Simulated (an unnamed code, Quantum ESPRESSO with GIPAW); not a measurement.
## Solid-state NMR of ScF3 by GIPAW

The task is to compute the NMR parameters of ScF3 site by site.

**The experiment.** The 19F shift is -36 ppm against CFCl3, in “NMR parameters in alkali, alkaline earth and rare earth fluorides from first principle calculations” (2011; arXiv:1105.1645).

Method: DFT, PBEsol, plane-wave PAW (pslibrary 1.0.0 recipes), scalar-relativistic, GIPAW; a patched development version of the program, in Quantum ESPRESSO with GIPAW 8.0dev (patched build).

### 1. Set-up

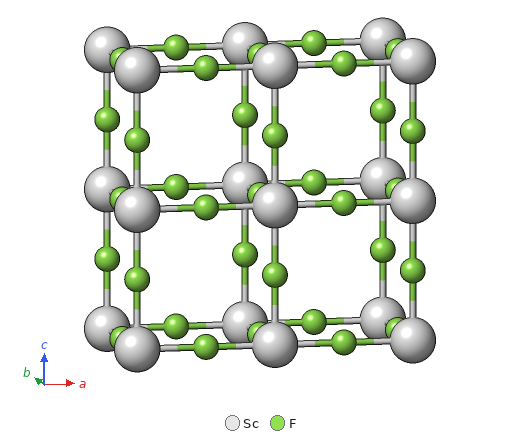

The cell as given, slightly off an axis (scandium white, fluorine green). 2×1×2 cells are drawn. Some periodic images of atoms are drawn too.

Coordinates:

```cif
data_structure
_symmetry_space_group_name_H-M 'Pm-3m'
_symmetry_Int_Tables_number 221
_cell_length_a 4.0125
_cell_length_b 4.0125
_cell_length_c 4.0125
_cell_angle_alpha 90.000
_cell_angle_beta 90.000
_cell_angle_gamma 90.000
_cell_volume 64.60
loop_
_atom_site_label
_atom_site_type_symbol
_atom_site_symmetry_multiplicity
_atom_site_Wyckoff_symbol
_atom_site_fract_x
_atom_site_fract_y
_atom_site_fract_z
_atom_site_occupancy
Sc1 Sc 1 a 0.00000 0.00000 0.00000 1
F1 F 3 d 0.00000 0.00000 0.50000 1
```

The cell is an entry of the Crystallography Open Database.

### 2. Ground state

GIPAW is a response on top of the ground state, so the wavefunctions come first. Their errors pass straight into the induced current, hence the tight threshold. No empty states are asked for: the response is solved without them. The mesh has a spacing of 0.40 Å⁻¹ at most. The PAW files were made with ld1.x from the pslibrary 1.0.0 recipes, with GIPAW reconstruction switched on (the recipe of F slightly mended, as the packaged one fails to give a sound file).

scf.in reads:

```
&control
  calculation = 'scf'
  prefix = 'x'
  outdir = './tmp/'
  pseudo_dir = './'
/
&system
  ibrav = 0
  nat = 4
  ntyp = 2
  ecutwfc = 60
  ecutrho = 410
  nbnd = 16
/
&electrons
  conv_thr = 1.0d-10
  mixing_beta = 0.7
  electron_maxstep = 100
/
ATOMIC_SPECIES
  Sc 44.956 Sc.pbesol-spn-kjpaw_psl.1.0.0-gipaw.UPF
  F 18.998 F.pbesol-n-kjpaw_psl.1.0.0-gipaw.UPF
CELL_PARAMETERS angstrom
  4.01245000 0.00000000 0.00000000
  0.00000000 4.01245000 0.00000000
  0.00000000 0.00000000 4.01245000
ATOMIC_POSITIONS crystal
  Sc 0.00000000 0.00000000 0.00000000
  F 0.00000000 0.00000000 0.50000000
  F 0.00000000 0.50000000 0.00000000
  F 0.50000000 0.00000000 0.00000000
K_POINTS automatic
  4 4 4 1 1 1
```

Started as:

```console
mpirun -np 4 pw.x -nk 4 -in scf.in > scf.out
```

What it wrote:

```text
using ibrav=0 with symmetry is DISCOURAGED, use correct ibrav instead

     bravais-lattice index     =            0
     lattice parameter (alat)  =       7.5824  a.u.
     unit-cell volume          =     435.9388 (a.u.)^3
     number of atoms/cell      =            4
     number of atomic types    =            2
     number of electrons       =        32.00
     number of Kohn-Sham states=           16
     kinetic-energy cutoff     =      60.0000  Ry
     charge density cutoff     =     410.0000  Ry
     scf convergence threshold =      1.0E-10
     mixing beta               =       0.7000
     number of iterations used =            8  plain     mixing
     Exchange-correlation= SLA-PW-PSX-PSC
                           (   1   4  10   8   0   0   0)
[...]
Sc               11.00    44.95600     Sc( 1.00)
     F                 7.00    18.99800     F ( 1.00)

     48 Sym. Ops., with inversion, found
[...]
number of k points=     4
[...]
Dense  grid:    61349 G-vectors     FFT dimensions: (  50,  50,  50)

     Smooth grid:    27369 G-vectors     FFT dimensions: (  40,  40,  40)

     Check: negative core charge=   -0.000007

     Initial potential from superposition of free atoms

     starting charge      31.9976, renormalised to      32.0000
     Starting wfcs are   22 randomized atomic wfcs

     Self-consistent Calculation

     iteration #  1     ecut=    60.00 Ry     beta= 0.70
     Davidson diagonalization with overlap
     ethr =  1.00E-02,  avg # of iterations =  1.0

     total energy              =    -331.79211820 Ry
     estimated scf accuracy    <       0.61505428 Ry

     iteration #  2     ecut=    60.00 Ry     beta= 0.70
     Davidson diagonalization with overlap
     ethr =  1.92E-03,  avg # of iterations =  6.2

     total energy              =    -331.99022795 Ry
     estimated scf accuracy    <       0.67929830 Ry

     iteration #  3     ecut=    60.00 Ry     beta= 0.70
     Davidson diagonalization with overlap
     ethr =  1.92E-03,  avg # of iterations =  2.0

     total energy              =    -332.06031940 Ry
     estimated scf accuracy    <       0.05387607 Ry

[...]
total energy              =    -332.12470572 Ry
[...]
iteration # 18     ecut=    60.00 Ry     beta= 0.70
     Davidson diagonalization with overlap
     ethr =  1.13E-11,  avg # of iterations =  3.5

     total energy              =    -332.12470572 Ry
     estimated scf accuracy    <          1.1E-09 Ry

     iteration # 19     ecut=    60.00 Ry     beta= 0.70
     Davidson diagonalization with overlap
     ethr =  3.58E-12,  avg # of iterations =  6.2

     End of self-consistent calculation
     [one-electron energies left out]

!    total energy              =    -332.12470572 Ry
     total all-electron energy =     -2124.932392 Ry
     estimated scf accuracy    <          2.7E-11 Ry

     The total energy is the sum of the following terms:
     one-electron contribution =    -160.89350359 Ry
     hartree contribution      =      93.96686977 Ry
     xc contribution           =     -45.72830325 Ry
     ewald contribution        =    -128.71567231 Ry
     one-center paw contrib.   =     -90.75409633 Ry

     convergence has been achieved in  19 iterations
[...]
JOB DONE.
```

The job ended after 20 s (4 MPI ranks of Arm Neoverse N1, shared host; peak memory 0.58 GiB).

It converged in 19 cycles to an estimated accuracy of 3e-11 Ry, on 4 irreducible k-points.

### 3. GIPAW: job nmr

The job finds the current that a weak uniform field induces (applied as a long wave, q_gipaw) and the field that this current makes at each nucleus. On atoms with p or d valence electrons much of the paramagnetic part arises close to the nucleus, where the PAW partial waves rebuild the true states. pawproj makes the reconstruction use the PAW data sets' own projectors.

nmr.in reads:

```
&inputgipaw
  job = 'nmr'
  prefix = 'x'
  tmp_dir = './tmp/'
  restart_mode = 'from_scratch'
  verbosity = 'low'
  q_gipaw = 0.01
  spline_ps = .true.
  conv_threshold = 1.0d-14
  use_nmr_macroscopic_shape = .false.
  pawproj(1) = .true.
  pawproj(2) = .true.
/
```

Started as:

```console
mpirun -np 4 gipaw.x -in nmr.in > nmr.out
```

What it wrote:

```text
[banner, memory and clock lines left out]
[a note of our patched build left out]

     Parallelizing q-star over 1 images

     IMPORTANT: XC functional enforced from input :
     Exchange-correlation= PBESOL
                           (   1   4  10   8   0   0   0)
     Any further DFT definition will be discarded
     Please, verify this is what you really want

     Check: negative core charge=   -0.000007
[...]
alpha_pv=     91.2201 eV

     spline_ps is .false., expect some extrapolation errors

     q-space interpolation up to    72.00 Rydberg

     GIPAW job: nmr
     NMR macroscopic correction: no
[...]
Computing the magnetic susceptibility     isolve=0    ethr=  0.1000E-13
     Starting from scratch
     k-point #    1 of     4      pool #  1    cpu time:       1.3
[...]
End of magnetic susceptibility calculation

     f-sum rule (1st term):
           -28.5760          0.0000          0.0000
             0.0000        -28.5760          0.0000
             0.0000          0.0000        -28.5760

     f-sum rule (2nd term):
            -1.4413          0.0000          0.0000
             0.0000         -1.4413          0.0000
             0.0000          0.0000         -1.4413

     f-sum rule (should be   -30.0276):
           -30.0173          0.0000          0.0000
             0.0000        -30.0173          0.0000
             0.0000          0.0000        -30.0173

[... susceptibilities left out ...]
     Contributions to the NMR chemical shifts: -------------------------------

     Macroscopic shape contribution in ppm:                    0.00
             0.0000          0.0000          0.0000
             0.0000          0.0000          0.0000
             0.0000          0.0000          0.0000

     Core contribution in ppm:

     Atom  1  Sc  pos: (  0.000000  0.000000  0.000000)  core sigma:        1336.06
     Atom  2  F   pos: (  0.000000  0.000000  0.500000)  core sigma:         305.83
     Atom  3  F   pos: (  0.000000  0.500000  0.000000)  core sigma:         305.83
     Atom  4  F   pos: (  0.500000  0.000000  0.000000)  core sigma:         305.83

     Bare contribution in ppm:

     Atom  1  Sc  pos: (  0.000000  0.000000  0.000000)  bare sigma:          28.35
[...]
Atom  2  F   pos: (  0.000000  0.000000  0.500000)  bare sigma:          52.27
[...]
Atom  3  F   pos: (  0.000000  0.500000  0.000000)  bare sigma:          52.27
[...]
Atom  4  F   pos: (  0.500000  0.000000  0.000000)  bare sigma:          52.27
[...]
Diamagnetic contribution in ppm:

     Atom  1  Sc  pos: (  0.000000  0.000000  0.000000)  dia sigma:          -9.59
[...]
Atom  2  F   pos: (  0.000000  0.000000  0.500000)  dia sigma:          43.30
[...]
Atom  3  F   pos: (  0.000000  0.500000  0.000000)  dia sigma:          43.30
[...]
Atom  4  F   pos: (  0.500000  0.000000  0.000000)  dia sigma:          43.30
[...]
Paramagnetic contribution in ppm:

     Atom  1  Sc  pos: (  0.000000  0.000000  0.000000)  para sigma:        -131.25
[...]
Atom  2  F   pos: (  0.000000  0.000000  0.500000)  para sigma:           1.19
[...]
Atom  3  F   pos: (  0.000000  0.500000  0.000000)  para sigma:           1.19
[...]
Atom  4  F   pos: (  0.500000  0.000000  0.000000)  para sigma:           1.19
[...]
Paramagnetic US occ-occ contribution in ppm:

     Atom  1  Sc  pos: (  0.000000  0.000000  0.000000)  para_oo sigma:          -7.66
[...]
Atom  2  F   pos: (  0.000000  0.000000  0.500000)  para_oo sigma:           4.62
[...]
Atom  3  F   pos: (  0.000000  0.500000  0.000000)  para_oo sigma:           4.62
[...]
Atom  4  F   pos: (  0.500000  0.000000  0.000000)  para_oo sigma:           4.62
[...]
Paramagnetic US L_R Q_R contribution in ppm:

     Atom  1  Sc  pos: (  0.000000  0.000000  0.000000)  para_lq sigma:        -379.14
[...]
Atom  2  F   pos: (  0.000000  0.000000  0.500000)  para_lq sigma:        -323.05
[...]
Atom  3  F   pos: (  0.000000  0.500000  0.000000)  para_lq sigma:        -323.05
[...]
Atom  4  F   pos: (  0.500000  0.000000  0.000000)  para_lq sigma:        -323.05
[...]
Total NMR chemical shifts in ppm: ---------------------------------------
     (adopting the Simpson convention for anisotropy and asymmetry)-----------

     Atom  1  Sc  pos: (  0.000000  0.000000  0.000000)  Total sigma:         836.77
           836.7729          0.0000          0.0000
             0.0000        836.7729          0.0000
             0.0000         -0.0000        836.7729

     Sc      1    anisotropy:      0.00    eta:    0.0000
[...]
Atom  2  F   pos: (  0.000000  0.000000  0.500000)  Total sigma:          84.16
           -68.2533          0.0000         -0.0000
            -0.0000        -68.2533         -0.0000
             0.0000         -0.0000        389.0002

     F       2    anisotropy:    457.25    eta:    0.0000
[...]
Atom  3  F   pos: (  0.000000  0.500000  0.000000)  Total sigma:          84.16
[... its tensor is left out ...]
     Atom  4  F   pos: (  0.500000  0.000000  0.000000)  Total sigma:          84.16
[... its tensor is left out ...]
```

Wall time 58 s (4 MPI ranks); peak memory 0.35 GiB; 3.9 min of CPU time.

The f-sum rule is met to 0.010 of 30.0 (0.03 %). Converged shieldings require that this miss be small, but a small miss does not prove them.

From the symmetric part of each tensor, with principal values σ11 ≤ σ22 ≤ σ33: σ_iso is their mean, the span is σ33 − σ11 and the skew 3(σ_iso − σ22)/span. (gipaw.x prints an anisotropy in another convention.)

```
site  atom no.  atoms in cell  σ_iso (ppm)  span (ppm)  skew
  Sc         1              1          837           0     -
   F         2              3         84.2       457.3  1.00
```

The macroscopic shape term is switched off. For a spherical sample the valence susceptibility of this run would add about 5 ppm to every site, a rough estimate, since the susceptibility converges slowly and lacks part of the PAW terms. Differences within the crystal don't depend on it, but shieldings of different compounds can't be compared to better than a few ppm without it.

Sc sits on cubic site symmetry, where the tensor must be isotropic. An axis of order three or more runs through F, so two principal values coincide and the skew is ±1. In this run the largest span is that of F (site symmetry 4/mmm), with principal values -68.3, -68.3 and 389.0 ppm.

The quadrupolar nuclei (45Sc) sit on sites where the field gradient vanishes by symmetry, so they have no quadrupolar coupling.

### 4. From shieldings to shifts

Covalently bonded atoms count as neighbours within 1.18 times the sum of their radii. Otherwise a cation's neighbours lie within 1.2 times its shortest bond (1.3 for large cations, each anion's radius taken off where they differ), and an anion's are the cations that count it.

| site | atom no. | atoms in cell | surroundings | bonds (Å) | σ_iso (ppm) |
| --- | --- | --- | --- | --- | --- |
| Sc | 1 | 1 | ScF6 | 2.006 | 837 |
| F | 2 | 3 | bound to Sc2 | 2.006 | 84.2 |

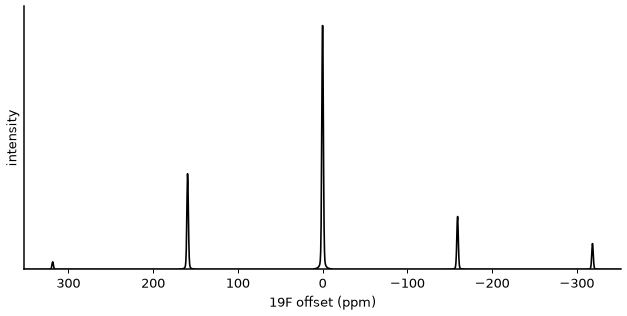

Simulated spectrum: 19F MAS at 60 kHz, 9.4 T (376.7 MHz), lines broadened by 2 ppm; the axis counts ppm from the isotropic position of F, as −Δσ; rigid lattice, with dipolar and J couplings left out. Lines over 1.5 % of the strongest (ppm: area): 318.5: 0.03, 159.3: 0.37, 0.0: 1.00, -159.3: 0.21, -318.5: 0.10. Spinning sidebands lie 159.3 ppm apart.

### 5. Cost against result

Each row names what was changed: another functional shows how far the paramagnetic term hangs on the exchange-correlation form; another cutoff tests the basis; another mesh tests the sampling of the zone.

Changes of σ_iso (ppm) against the run above (PBEsol, cutoffs 60 and 410 Ry, mesh 4×4×4, 5.2 min). Times are CPU times of pw.x and gipaw.x together, on 4 MPI ranks of Arm Neoverse N1, shared host; on a shared host they are rough. A run is marked as doubtful where the f-sum miss passes 0.015 electrons, or that much for each three atoms in larger cells (with Tl, Pb, Hg, Bi or Sn a third of that, or a mesh spacing over 0.26 Å⁻¹), or where the susceptibility is unphysically large.

| run | CPU time | f-sum miss | Sc | F |
| --- | --- | --- | --- | --- |
| LDA | 5.2 min | 0.011 | -20.8 | -13.1 |
| cutoffs 40 and 410 Ry (marked) | 2.5 min | 0.084 | -0.4 | +0.1 |
| mesh 3×3×3 (marked) | 5.7 min | 0.11 | -11.6 | -5.4 |
| Wu-Cohen | 6.6 min | 0.011 | -2.6 | -0.8 |
| cutoffs 70 and 420 Ry | 8.3 min | 0.018 | +0.4 | -0.3 |

The largest move is -20.8 ppm, on Sc, from LDA.

### 6. Comparison with the measured values

Without a fitted line the measured shift still tests the calculation: for an exact theory σ + δ is one number for all compounds of a nucleus, up to the shape term, which is left out of σ and differs by some ppm between compounds.

| nucleus, site | σ_iso (ppm) | measured δ (ppm) | σ + δ (ppm) | σ + δ of other compounds, same level |
| --- | --- | --- | --- | --- |
| 19F, F | 84.2 | -36 | 48.2 | CaF2 95.3, LaF3 47.5, LaF3 35.6, LaF3 46.0 |

### 7. What came out

```yaml
19f_shielding_without_shape_term: 84.2 ppm
45sc_shielding_without_shape_term: 837 ppm
```

What this shows: 19F has one site (bound to Sc2), with isotropic shielding 84.2 ppm (shape term left out). A shift needs a reference, δ = σ_ref − σ, fixed on measured compounds; for 19F of this kind at this level too few were at hand, or they scattered too widely about a line, so none is given. For 19F, σ + δ is 48.2 ppm here and 56.1 ppm on average over 4 other sites: with that reference and slope one the shift would be off by +7.9 ppm, but those sites themselves spread over 60 ppm, so no one reference serves this kind. Going to cutoffs 70 and 420 Ry changes no isotropic shielding by more than 0.4 ppm, so the main run is converged in that respect. A finer mesh was not carried through on these files. The largest change with the functional is 20.8 ppm in absolute shielding; part of that drops out once each functional has its own reference line. Semilocal functionals place the empty 3d states of Sc too low, which is known to deshield neighbouring F too much. This build of gipaw.x prints that it is not audited and that its numbers are no references by themselves. It also reports spline_ps as false although the input sets it; why was not traced.

[Banner, clock, file and message-heading lines were taken out of the pw.x and gipaw.x logs.]

[Logs are printed without paths, hosts, clocks, repeated set-up lines and the standing remarks that a program may print on its own settings, such as how far it seeks lower states.]

[Hosts, paths, dates, database ids (printed as entryN), source tags and the programs' standing remarks are cut or masked in the printed files.]

[Where no reference line passes its bar on scatter, no shift is given, so a measured shift of this compound may stand uncompared.]
